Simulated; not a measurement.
# Exchange in CrSBr, computed in two ways

CrSBr, orthorhombic, space group Pmmn (No. 59), a = 3.540 Å, b = 4.755 Å and c = 8.394 Å. Both sets of couplings belong to the same ferromagnetic state, computed with PBEsol+U (a plane-wave cutoff of 420 eV and 10 × 8 × 4 k-points), with U = 3.5 eV on Cr d. One comes from small turns of the moments, whose directions were held while everything else could respond; the other from the magnetic force theorem: the moments turn rigidly by small angles and nothing else responds. Energies follow E = −Σ J(ij) e(i)·e(j) with each pair counted twice, so J > 0 favours parallel moments.

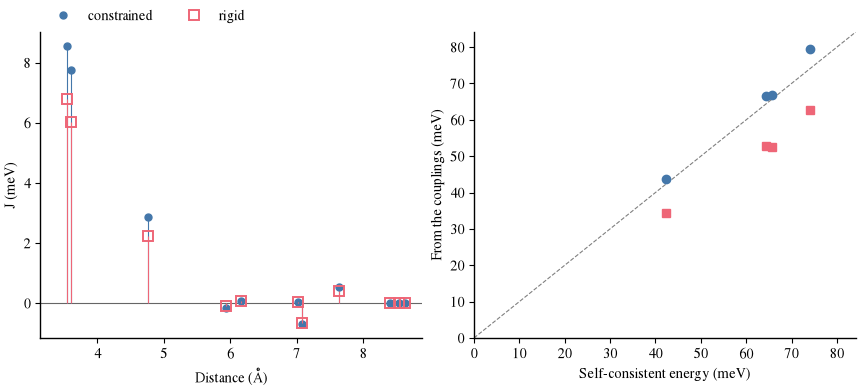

At 3.54 Å, where coupling is strongest, J is 8.56 meV with constrained and 6.80 meV with rigid moments. The second plot sets the energies of four other collinear orders, as the couplings predict them, against self-consistent runs (all per magnetic atom and from this state). The constrained set is off by 5.29 meV at most, the rigid one by 13.3 meV, and the constrained set is closer for every order. Rigid moments are the cheaper approximation; they can miss the size of a coupling and at times its sign. The real crystal has ferromagnetic layers that alternate in direction below about 132 K (arXiv:2007.10715); the couplings found here favour parallel layers instead, against experiment. The cell is a computed one from the Materials Project, not a measured one.

Run times and hardware (PBEsol+U, spin-polarised, CrSBr, cutoff 420 eV), all on 4 threads of Arm Neoverse V2, shared host:

| run | atoms | k-mesh | runs | wall time |
| --- | --- | --- | --- | --- |
| SCF | 12 | 5×8×4 | 1 | 33 s |
| SCF | 6 | 10×8×4 | 1 | 40 s |
| SCF | 12 | 10×4×4 | 1 | 32 s |
| SCF | 12 | 6×7×4 | 1 | 36 s |
| SCF, exchange couplings and bands, from a saved state | 6 | 10×8×4 | 2 | 52 s to 9.1 min each |

Each time is that of one step. Some steps read the files of earlier runs, which need not all be listed here.
